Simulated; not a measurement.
## C2H3OSi (charge +1): single-point calculation

The run: single-point calculation of C2H3OSi, charge +1. Method and program: RKS B3LYP-D4/def2-TZVPP.

The geometry comes from this level: PBE0-D4/def2-TZVP.

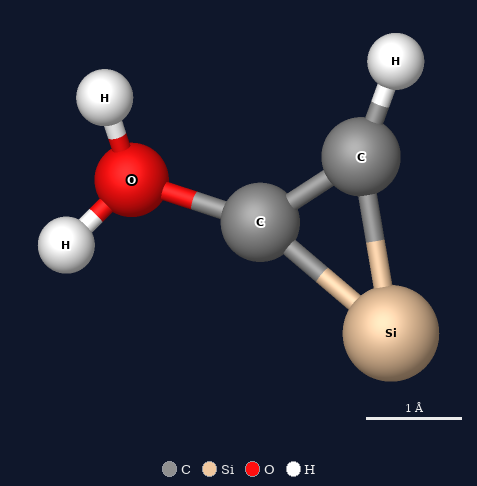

Figure 1. The structure (ball-and-stick view, seen at a tilt).

## Input file
```yaml
crystal:
  periodic: [false, false, false]
  atoms:
    - {symbol: C, position_ang: [0.581811, -1.160782, 0.191762]}
    - {symbol: C, position_ang: [-0.313188, -0.266610, -0.134865]}
    - {symbol: Si, position_ang: [-1.115446, -1.899209, -0.178151]}
    - {symbol: O, position_ang: [-0.186738, 1.186512, -0.312144]}
    - {symbol: H, position_ang: [-1.028097, 1.676691, -0.276041]}
    - {symbol: H, position_ang: [0.535837, 1.627597, 0.174816]}
    - {symbol: H, position_ang: [1.619856, -1.291940, 0.466789]}
basis:
  gaussian: {orbitals: def2-TZVPP}
total_charge: 1
hamiltonian: {xc: {name: B3LYP}, dispersion: d4}
```

Run on 2 threads of Arm Neoverse V1, 95 GiB of memory available, shared host.

Command:
```bash
dft run in.yaml --threads 2 --pin off --events-out ev --progress --plain --max-ram 4352MiB
```

## The program's output
```
Functional definition: B3LYP
  name "B3LYP"
  cite "Stephens, Devlin, Chabalowski & Frisch, J. Phys. Chem. 98, 11623 (1994) doi:10.1021/j100096a001"
  cite "Becke, Phys. Rev. A 38, 3098 (1988) doi:10.1103/PhysRevA.38.3098"
  cite "Lee, Yang & Parr, Phys. Rev. B 37, 785 (1988) doi:10.1103/PhysRevB.37.785"
  cite "Vosko, Wilk & Nusair, Can. J. Phys. 58, 1200 (1980) doi:10.1139/p80-159"
  parameter a0 = 0.2
  parameter ax = 0.72
  parameter ac = 0.81
  exchange = (1 - a0 - ax)*slater_x + ax*b88_x + a0*exact_x
  correlation = (1 - ac)*vwn_rpa_c + ac*lyp_c
979 factors; their error is unknown
mean field evaluation 1: about -12021.2466 eV, gradient 9.2e1 eV
mean field evaluation 2: about -11966.9044 eV, gradient 1.6e2 eV
mean field evaluation 4: about -12038.4991 eV, gradient 1.4e1 eV
mean field evaluation 8: about -12038.9835 eV, gradient 1.2e-1 eV
mean field evaluation 16: about -12038.9986 eV, gradient 8.8e-5 eV
mean field -12038.99859340 eV, -442.4250379812 hartree, gradient 2.9e-5 eV, S^2 0.000000; 0 other end points of the search recorded, 0 dependent functions left out
reference -12038.99881271 eV, -442.4250460407 hartree; 18, 18 occupied and 159, 159 virtual orbitals, 979 factors
Total energy: -12039.19444716 eV, -442.4322354739 hartree
```

## Results in brief

- outcome: converged
- total energy: −12039.1944 eV
- mean-field energy: −12038.9988 eV
- dispersion energy: −0.1956 eV
- SCF solution under orbital rotations: stable
- wall time: 3.1 s (CPU time 5.9 s)
- peak memory: 0.34 GiB
